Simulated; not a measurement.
# SiPH (singlet): from Hartree-Fock to the top rungs at scale of all distances = 1.729, 6-31G

Aim: climb from Hartree-Fock through coupled cluster and multireference methods for SiPH (singlet) at one geometry and basis, and see what each rung misses.

Method: 6-31G, core rule «outside noble gas», up to 10 orbitals frozen; program: unnamed code, Gaussian basis.

To be run: UHF; CCSD(T) on RHF; CCSD(T) on UHF; BCCD(T) on RHF; CISD; CCSDT(Q) on RHF; CCSDT(Q) on UHF; CISDTQ; CCSDTQ on RHF; CASSCF and MRCISD+Q, 2 electrons in 2 orbitals; CASSCF and NEVPT2, 2 electrons in 2 orbitals; CASSCF and MRCISD+Q, 10 electrons in 9 orbitals; CASSCF and NEVPT2, 10 electrons in 9 orbitals; Full CI.

19 further runs of the same task are left out: 1 for a known fault of the program, 16 that didn't finish, 2 set aside as unsound or not needed.

## 1. What is computed

The geometry derives from a PBE0/def2-TZVP stationary point (not a proven minimum). All distances are scaled together.

3 atoms, charge 0, spin multiplicity 1.

Atoms are counted from 1 here; the program's logs count them from 0.

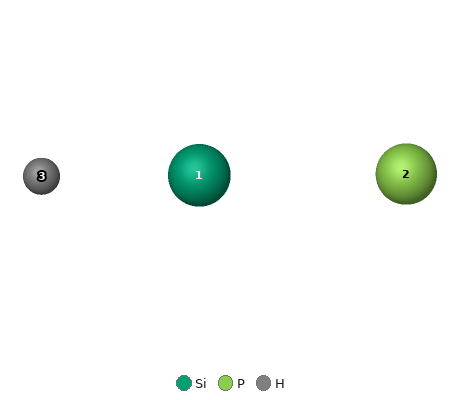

The geometry (silicon teal, phosphorus green, hydrogen grey); atoms are numbered from 1 in the order of the file.

In the tables R marks a restricted determinant and U an unrestricted one; 'pair' is the active space of 2 electrons in 2 orbitals; 'valence' is the active space of 10 electrons in 9 orbitals; energies count from the table's Hartree-Fock row.

## 2. UHF

File in.yaml:

```yaml
crystal:
  periodic: [false, false, false]
  atoms:
    - {symbol: Si, position_ang: [0.000000, 0.000000, 0.265920]}
    - {symbol: P, position_ang: [0.000000, 0.000000, -3.095947]}
    - {symbol: H, position_ang: [0.000000, 0.000000, 2.830027]}
basis:
  gaussian: {orbitals: 6-31G}
magnetization: {spin_polarized: true, initial_magnetization: 0}
hamiltonian: {xc: hf}
output: {orbitals: {seedname: orbitals}}
```

On the command line:

```bash
$ dft run in.yaml --threads 1 --pin off --events-out ev --progress --plain --max-ram 2393MiB
```

The log of the run:

```text
Functional definition: HF
  name "HF"
  cite "Fock, Z. Phys. 61, 126 (1930) doi:10.1007/BF01340294"
  parent pbe
  exchange = exact_x
  correlation = 0
312 factors; integrals over basis functions are off by at most 1.2e-4 eV
mean field evaluation 1: about -17132.4005 eV, gradient 1.9e1 eV
mean field evaluation 2: about -17132.4010 eV, gradient 1.9e1 eV
mean field evaluation 4: about -17137.2184 eV, gradient 7.1e0 eV
mean field evaluation 8: about -17137.9882 eV, gradient 6.1e-2 eV
mean field evaluation 16: about -17137.9875 eV, gradient 3.5e-5 eV
mean field evaluation 32: about -17142.6232 eV, gradient 1.1e-5 eV
mean field evaluation 64: about -17143.5994 eV, gradient 7.2e-1 eV
mean field evaluation 96: about -17142.1434 eV, gradient 7.9e-1 eV
mean field evaluation 128: about -17140.1523 eV, gradient 4.0e0 eV
mean field evaluation 160: about -17142.4334 eV, gradient 9.2e-3 eV
mean field evaluation 192: about -17141.1981 eV, gradient 3.9e0 eV
mean field evaluation 224: about -17143.0818 eV, gradient 9.0e-2 eV
mean field evaluation 256: about -17141.7290 eV, gradient 3.7e-2 eV
mean field -17143.64188905 eV, -630.0172190446 hartree, gradient 1.7e-6 eV, S^2 2.981236; 12 other end points of the search recorded, 0 dependent functions left out
reference -17143.64188905 eV, -630.0172190446 hartree; 15, 15 occupied and 13, 13 virtual orbitals, 312 factors
Total energy: -17143.64188905 eV, -630.0172190446 hartree
```

Run time: 1.3 s. Hardware: 1 thread of Arm Neoverse V2, shared host.

From the report: ⟨S²⟩ of the determinant 2.981 (pure singlet: 0.00). The determinant is far from a pure spin state, so its energy mixes those of several spin states (harmless only where they are near-degenerate, as at dissociation).

The unrestricted solution breaks the spin symmetry, so the restricted determinant is unstable here.

## 3. CCSD(T) on RHF

in.yaml, as its differences from that of step 2:

```diff
@@ -8,4 +8,3 @@
   gaussian: {orbitals: 6-31G}
-magnetization: {spin_polarized: true, initial_magnetization: 0}
-hamiltonian: {xc: hf}
-output: {orbitals: {seedname: orbitals}}
+magnetization: {spin_polarized: false}
+correlation: {method: ccsd_t, electrons: outside_noble_gas}
```

Launched as before.

The log of the run, cut to the lines that bear on the results:

```text
Functional definition: HF
  name "HF"
  cite "Fock, Z. Phys. 61, 126 (1930) doi:10.1007/BF01340294"
  parent pbe
[...]
312 factors; integrals over basis functions are off by at most 1.2e-4 eV
[...]
mean field -17138.21580106 eV, -629.8178139889 hartree, gradient 5.1e-6 eV, S^2 0.000000; 22 other end points of the search recorded, 0 dependent functions left out; unrestricted orbitals would lower it
[...]
determinant -17138.21580106 eV, -629.8178139889 hartree, with singles and doubles -17143.31556714 eV, -630.0052269357 hartree
determinant -17138.16748098 eV, -629.8160382587 hartree, with singles and doubles -17142.95935803 eV, -629.9921364925 hartree
determinant -17138.14779306 eV, -629.8153147413 hartree, with singles and doubles -17142.46368039 eV, -629.9739206752 hartree
determinant -17138.14436762 eV, -629.8151888585 hartree, with singles and doubles -17143.08108236 eV, -629.9966097789 hartree
[...]
determinant -17138.12374021 eV, -629.8144308151 hartree, with singles and doubles -17143.67535620 eV, -630.0184489399 hartree
determinant -17137.98749486 eV, -629.8094238911 hartree, with singles and doubles -17143.10235206 eV, -629.9973914262 hartree
unrestricted determinant -17143.64188905 eV, -630.0172190446 hartree, S^2 2.9812
10 core orbitals not correlated: weight in the atoms' cores, before any rotation towards them, 1.000 or more for the frozen orbitals, at most 0.000 for the correlated occupied ones
reference -17137.98749486 eV, -629.8094238911 hartree; 5, 5 occupied and 13, 13 virtual orbitals, 312 factors
second order -3.98058712 eV of doubles, -0.00000000 eV of singles
cycle   1  -3.26083438 eV  change    6.1e-1 eV  update   5.3e-1
[...]
cycle  19  -5.11485718 eV  change    1.2e-5 eV  update   7.2e-6
perturbative correction -1.53171577 eV, -0.0562895163 hartree
WARN: the results are in doubt because among natural orbitals full CI differs from the method by -0.285 eV
Total energy: -17144.63406781 eV, -630.0536809417 hartree
In doubt: among natural orbitals full CI differs from the method by -0.285 eV
```

It took 3.7 s on 1 thread of Arm Neoverse V2, shared host.

From the report: correlation -6.6466 eV; T1 0.164; largest double amplitude 0.38. The program marks this result as in doubt; its last lines say why.

## 4. CCSD(T) on UHF

in.yaml, as its differences from that of step 3:

```diff
@@ -8,3 +8,3 @@
   gaussian: {orbitals: 6-31G}
-magnetization: {spin_polarized: false}
+magnetization: {spin_polarized: true, initial_magnetization: 0}
 correlation: {method: ccsd_t, electrons: outside_noble_gas}
```

Same command.

The log of the run, cut to the lines that bear on the results:

```text
Functional definition: HF
  name "HF"
  cite "Fock, Z. Phys. 61, 126 (1930) doi:10.1007/BF01340294"
  parent pbe
[...]
312 factors; integrals over basis functions are off by at most 1.2e-4 eV
[...]
mean field -17143.64188905 eV, -630.0172190446 hartree, gradient 1.7e-6 eV, S^2 2.981236; 48 other end points of the search recorded, 0 dependent functions left out
determinant -17143.64188905 eV, -630.0172190446 hartree, with singles and doubles -17144.85203612 eV, -630.0616911293 hartree
determinant -17143.08096777 eV, -629.9966055678 hartree, with singles and doubles -17144.52594765 eV, -630.0497075991 hartree
determinant -17142.62316570 eV, -629.9797816522 hartree, with singles and doubles -17144.83105176 eV, -630.0609199683 hartree
determinant -17142.57301062 eV, -629.9779384869 hartree, with singles and doubles -17144.78994005 eV, -630.0594091408 hartree
[...]
determinant -17140.51752061 eV, -629.9024006224 hartree, with no singles and doubles
determinant -17140.42017744 eV, -629.8988233267 hartree, with singles and doubles -17143.25487453 eV, -630.0029965233 hartree
determinant -17140.38682073 eV, -629.8975974905 hartree, with no singles and doubles
determinant -17140.26103929 eV, -629.8929751079 hartree, with no singles and doubles
determinant -17137.98749486 eV, -629.8094238911 hartree, with singles and doubles -17143.10236016 eV, -629.9973917236 hartree
10 core orbitals not correlated: weight in the atoms' cores, before any rotation towards them, 1.000 or more for the frozen orbitals, at most 0.000 for the correlated occupied ones
reference -17143.64188905 eV, -630.0172190446 hartree; 5, 5 occupied and 13, 13 virtual orbitals, 312 factors
second order -0.77799573 eV of doubles, -0.00000000 eV of singles
cycle   1  -1.22024463 eV  change    2.2e-6 eV  update   4.1e-6
perturbative correction -0.02032340 eV, -0.0007468711 hartree
Total energy: -17144.88245707 eV, -630.0628090787 hartree
```

It took 32 s on 1 thread of Arm Neoverse V2, shared host.

From the report: ⟨S²⟩ of the determinant 2.981 (pure singlet: 0.00); correlation -1.2406 eV; T1 0.024; largest double amplitude 0.09. The determinant is far from a pure spin state, so its energy mixes those of several spin states (harmless only where they are near-degenerate, as at dissociation).

## 5. BCCD(T) on RHF

in.yaml, as its differences from that of step 4:

```diff
@@ -8,3 +8,3 @@
   gaussian: {orbitals: 6-31G}
-magnetization: {spin_polarized: true, initial_magnetization: 0}
-correlation: {method: ccsd_t, electrons: outside_noble_gas}
+magnetization: {spin_polarized: false}
+correlation: {method: bccd_t, electrons: outside_noble_gas}
```

The command is unchanged.

The log of the run, cut to the lines that bear on the results:

```text
Functional definition: HF
  name "HF"
  cite "Fock, Z. Phys. 61, 126 (1930) doi:10.1007/BF01340294"
  parent pbe
[...]
312 factors; integrals over basis functions are off by at most 1.2e-4 eV
[...]
mean field -17138.21580106 eV, -629.8178139889 hartree, gradient 5.1e-6 eV, S^2 0.000000; 22 other end points of the search recorded, 0 dependent functions left out; unrestricted orbitals would lower it
[...]
determinant -17138.21580106 eV, -629.8178139889 hartree, with singles and doubles -17143.31556714 eV, -630.0052269357 hartree
determinant -17138.16748098 eV, -629.8160382587 hartree, with singles and doubles -17142.95935803 eV, -629.9921364925 hartree
determinant -17138.14779306 eV, -629.8153147413 hartree, with singles and doubles -17142.46368039 eV, -629.9739206752 hartree
determinant -17138.14436762 eV, -629.8151888585 hartree, with singles and doubles -17143.08108236 eV, -629.9966097789 hartree
[...]
determinant -17137.98749486 eV, -629.8094238911 hartree, with singles and doubles -17143.10235206 eV, -629.9973914262 hartree
unrestricted determinant -17143.64188905 eV, -630.0172190446 hartree, S^2 2.9812
10 core orbitals not correlated: weight in the atoms' cores, before any rotation towards them, 1.000 or more for the frozen orbitals, at most 0.000 for the correlated occupied ones
reference -17137.98749486 eV, -629.8094238911 hartree; 5, 5 occupied and 13, 13 virtual orbitals, 312 factors
second order -3.98058712 eV of doubles, -0.00000000 eV of singles
cycle   1  -3.66046900 eV  change     1.5e0 eV  update   3.5e-1
[...]
the amplitudes didn't converge, or were refused; trying again from first-order amplitudes
[...]
cycle   2  -9.59618532 eV  change    5.1e-6 eV  update   8.6e-7
perturbative correction -2.43210705 eV, -0.0893782855 hartree
WARN: the results are in doubt because among natural orbitals full CI differs from the method by +3.037 eV
Total energy: -17150.01578723 eV, -630.2514554825 hartree
In doubt: among natural orbitals full CI differs from the method by +3.037 eV
```

It took 4.5 s on 1 thread of Arm Neoverse V2, shared host.

From the report: correlation -12.0283 eV; largest double amplitude 1.00. The program marks this result as in doubt; its last lines say why.

## 6. CISD

in.yaml, as its differences from that of step 5:

```diff
@@ -8,3 +8,2 @@
   gaussian: {orbitals: 6-31G}
-magnetization: {spin_polarized: false}
-correlation: {method: bccd_t, electrons: outside_noble_gas}
+correlation: {active_space: {ras: {orbitals: [5, 0, 13], electrons: 10, max_holes: 2, max_particles: 2}, fixed_orbitals: true}}
```

Same command.

The log of the run, cut to the lines that bear on the results:

```text
Functional definition: HF
  name "HF"
  cite "Fock, Z. Phys. 61, 126 (1930) doi:10.1007/BF01340294"
  parent pbe
[...]
312 factors; integrals over basis functions are off by at most 1.2e-4 eV
[...]
mean field -17138.21580106 eV, -629.8178139889 hartree, gradient 5.1e-6 eV, S^2 0.000000; 20 other end points of the search recorded, 0 dependent functions left out
reference -17138.21580106 eV, -629.8178139889 hartree; 15, 15 occupied and 13, 13 virtual orbitals, 312 factors
state -17142.39918874 eV, -629.9715506507 hartree
Total energy: -17142.39918874 eV, -629.9715506507 hartree
```

Run time: 1.2 s. Hardware: 1 thread of Arm Neoverse V2, shared host.

From the report: 3,236 determinants.

## 7. CCSDT(Q) on RHF

in.yaml, as its differences from that of step 6:

```diff
@@ -8,2 +8,3 @@
   gaussian: {orbitals: 6-31G}
-correlation: {active_space: {ras: {orbitals: [5, 0, 13], electrons: 10, max_holes: 2, max_particles: 2}, fixed_orbitals: true}}
+magnetization: {spin_polarized: false}
+correlation: {method: ccsdt_q, electrons: outside_noble_gas}
```

Launched as before.

The log of the run, cut to the lines that bear on the results:

```text
Functional definition: HF
  name "HF"
  cite "Fock, Z. Phys. 61, 126 (1930) doi:10.1007/BF01340294"
  parent pbe
[...]
537 factors; integrals over basis functions are off by at most 5.9e-8 eV
[...]
mean field -17138.21582807 eV, -629.8178149818 hartree, gradient 7.7e-6 eV, S^2 0.000000; 23 other end points of the search recorded, 0 dependent functions left out; unrestricted orbitals would lower it
[...]
determinant -17138.21582807 eV, -629.8178149818 hartree, with singles and doubles -17143.31555867 eV, -630.0052266246 hartree
determinant -17138.16751516 eV, -629.8160395149 hartree, with singles and doubles -17142.95934954 eV, -629.9921361805 hartree
determinant -17138.14783399 eV, -629.8153162451 hartree, with singles and doubles -17142.46370029 eV, -629.9739214064 hartree
determinant -17138.14439400 eV, -629.8151898281 hartree, with singles and doubles -17143.08112008 eV, -629.9966111654 hartree
[...]
determinant -17138.12376941 eV, -629.8144318883 hartree, with singles and doubles -17143.67539298 eV, -630.0184502916 hartree
determinant -17137.98752875 eV, -629.8094251364 hartree, with singles and doubles -17143.10241647 eV, -629.9973937931 hartree
unrestricted determinant -17143.64203242 eV, -630.0172243136 hartree, S^2 2.9812
10 core orbitals not correlated: weight in the atoms' cores, before any rotation towards them, 1.000 or more for the frozen orbitals, at most 0.000 for the correlated occupied ones
reference -17137.98752875 eV, -629.8094251364 hartree; 5, 5 occupied and 13, 13 virtual orbitals, 537 factors
second order -3.98069347 eV of doubles, -0.00000000 eV of singles
cycle   1  -3.26089607 eV  change    6.1e-1 eV  update   6.0e-1
[...]
cycle  43  -6.59507227 eV  change   -6.4e-7 eV  update   1.0e-6
perturbative correction -2.20561427 eV, -0.0810548293 hartree
WARN: the results are in doubt because among natural orbitals full CI differs from the method by +2.337 eV
Total energy: -17146.78821528 eV, -630.1328444012 hartree
In doubt: among natural orbitals full CI differs from the method by +2.337 eV
```

It took 5.5 s on 1 thread of Arm Neoverse V2, shared host.

From the report: correlation -8.8007 eV; T1 0.281; largest double amplitude 0.78. Mind the lines of doubt at the end of the log.

## 8. CCSDT(Q) on UHF

in.yaml, as its differences from that of step 7:

```diff
@@ -8,3 +8,3 @@
   gaussian: {orbitals: 6-31G}
-magnetization: {spin_polarized: false}
+magnetization: {spin_polarized: true, initial_magnetization: 0}
 correlation: {method: ccsdt_q, electrons: outside_noble_gas}
```

The command is unchanged.

The log of the run, cut to the lines that bear on the results:

```text
Functional definition: HF
  name "HF"
  cite "Fock, Z. Phys. 61, 126 (1930) doi:10.1007/BF01340294"
  parent pbe
[...]
537 factors; integrals over basis functions are off by at most 5.9e-8 eV
[...]
mean field -17143.64203242 eV, -630.0172243137 hartree, gradient 1.8e-6 eV, S^2 2.981234; 48 other end points of the search recorded, 0 dependent functions left out
determinant -17143.64203242 eV, -630.0172243137 hartree, with singles and doubles -17144.85215026 eV, -630.0616953238 hartree
determinant -17143.08114001 eV, -629.9966118977 hartree, with singles and doubles -17144.52607392 eV, -630.0497122393 hartree
determinant -17142.62325281 eV, -629.9797848535 hartree, with singles and doubles -17144.83109877 eV, -630.0609216961 hartree
determinant -17142.57310399 eV, -629.9779419181 hartree, with singles and doubles -17144.79000203 eV, -630.0594114185 hartree
[...]
determinant -17140.42038114 eV, -629.8988308127 hartree, with singles and doubles -17143.25503137 eV, -630.0030022874 hartree
determinant -17140.38699767 eV, -629.8976039927 hartree, with no singles and doubles
determinant -17140.26119960 eV, -629.8929809989 hartree, with no singles and doubles
determinant -17137.98752875 eV, -629.8094251364 hartree, with singles and doubles -17143.10242363 eV, -629.9973940564 hartree
10 core orbitals not correlated: weight in the atoms' cores, before any rotation towards them, 1.000 or more for the frozen orbitals, at most 0.000 for the correlated occupied ones
reference -17143.64203242 eV, -630.0172243137 hartree; 5, 5 occupied and 13, 13 virtual orbitals, 537 factors
second order -0.77801151 eV of doubles, -0.00000000 eV of singles
cycle   1  -1.02091073 eV  change   -2.4e-1 eV  update   5.4e-2
[...]
cycle 129  -1.28283487 eV  change   -5.7e-7 eV  update   1.9e-7
perturbative correction -0.00563672 eV, -0.0002071456 hartree
Total energy: -17144.93050402 eV, -630.0645747714 hartree
```

It took 52 s on 1 thread of Arm Neoverse V2, shared host.

From the report: ⟨S²⟩ of the determinant 2.981 (pure singlet: 0.00); correlation -1.2885 eV; T1 0.041; largest double amplitude 0.23. The determinant is far from a pure spin state, so its energy mixes those of several spin states (harmless only where they are near-degenerate, as at dissociation).

## 9. CISDTQ

in.yaml, as its differences from that of step 8:

```diff
@@ -8,3 +8,2 @@
   gaussian: {orbitals: 6-31G}
-magnetization: {spin_polarized: true, initial_magnetization: 0}
-correlation: {method: ccsdt_q, electrons: outside_noble_gas}
+correlation: {active_space: {ras: {orbitals: [5, 0, 13], electrons: 10, max_holes: 4, max_particles: 4}, fixed_orbitals: true}}
```

The command is unchanged.

The log of the run, cut to the lines that bear on the results:

```text
Functional definition: HF
  name "HF"
  cite "Fock, Z. Phys. 61, 126 (1930) doi:10.1007/BF01340294"
  parent pbe
[...]
312 factors; integrals over basis functions are off by at most 1.2e-4 eV
[...]
mean field -17138.21580106 eV, -629.8178139889 hartree, gradient 5.1e-6 eV, S^2 0.000000; 20 other end points of the search recorded, 0 dependent functions left out
reference -17138.21580106 eV, -629.8178139889 hartree; 15, 15 occupied and 13, 13 virtual orbitals, 312 factors
state -17144.25823537 eV, -630.0398693541 hartree
Total energy: -17144.25823537 eV, -630.0398693541 hartree
```

It took 10 s on 1 thread of Arm Neoverse V2, shared host.

From the report: 549,052 determinants.

## 10. CCSDTQ on RHF

in.yaml, as its differences from that of step 9:

```diff
@@ -8,2 +8,3 @@
   gaussian: {orbitals: 6-31G}
-correlation: {active_space: {ras: {orbitals: [5, 0, 13], electrons: 10, max_holes: 4, max_particles: 4}, fixed_orbitals: true}}
+magnetization: {spin_polarized: false}
+correlation: {method: ccsdtq, electrons: outside_noble_gas}
```

Same command.

The log of the run, cut to the lines that bear on the results:

```text
Functional definition: HF
  name "HF"
  cite "Fock, Z. Phys. 61, 126 (1930) doi:10.1007/BF01340294"
  parent pbe
[...]
537 factors; integrals over basis functions are off by at most 5.9e-8 eV
[...]
mean field -17138.21582807 eV, -629.8178149818 hartree, gradient 7.7e-6 eV, S^2 0.000000; 23 other end points of the search recorded, 0 dependent functions left out; unrestricted orbitals would lower it
[...]
determinant -17138.21582807 eV, -629.8178149818 hartree, with singles and doubles -17143.31555867 eV, -630.0052266246 hartree
determinant -17138.16751516 eV, -629.8160395149 hartree, with singles and doubles -17142.95934954 eV, -629.9921361805 hartree
determinant -17138.14783399 eV, -629.8153162451 hartree, with singles and doubles -17142.46370029 eV, -629.9739214064 hartree
determinant -17138.14439400 eV, -629.8151898281 hartree, with singles and doubles -17143.08112008 eV, -629.9966111654 hartree
[...]
determinant -17138.12376941 eV, -629.8144318883 hartree, with singles and doubles -17143.67537922 eV, -630.0184497860 hartree
determinant -17138.12376941 eV, -629.8144318883 hartree, with singles and doubles -17143.67539298 eV, -630.0184502916 hartree
determinant -17137.98752875 eV, -629.8094251364 hartree, with singles and doubles -17143.10241647 eV, -629.9973937931 hartree
unrestricted determinant -17143.64203242 eV, -630.0172243136 hartree, S^2 2.9812
10 core orbitals not correlated: weight in the atoms' cores, before any rotation towards them, 1.000 or more for the frozen orbitals, at most 0.000 for the correlated occupied ones
reference -17137.98752875 eV, -629.8094251364 hartree; 5, 5 occupied and 13, 13 virtual orbitals, 537 factors
second order -3.98069347 eV of doubles, -0.00000000 eV of singles
cycle   1  -3.26089134 eV  change    6.1e-1 eV  update   6.0e-1
[...]
cycle  15  -6.97457501 eV  change   -1.5e-7 eV  update   1.3e-7
WARN: these amplitudes may be one of several solutions (largest doubles amplitude 0.88, level shift 0.25 eV)
Total energy: -17144.96210376 eV, -630.0657360406 hartree
```

Wall time 61 s (1 thread of Arm Neoverse V2, shared host).

From the report: correlation -6.9746 eV; T1 0.298; largest double amplitude 0.88. The report flags that the cluster equations may have other roots.

(Continued in part 2 of 2.)
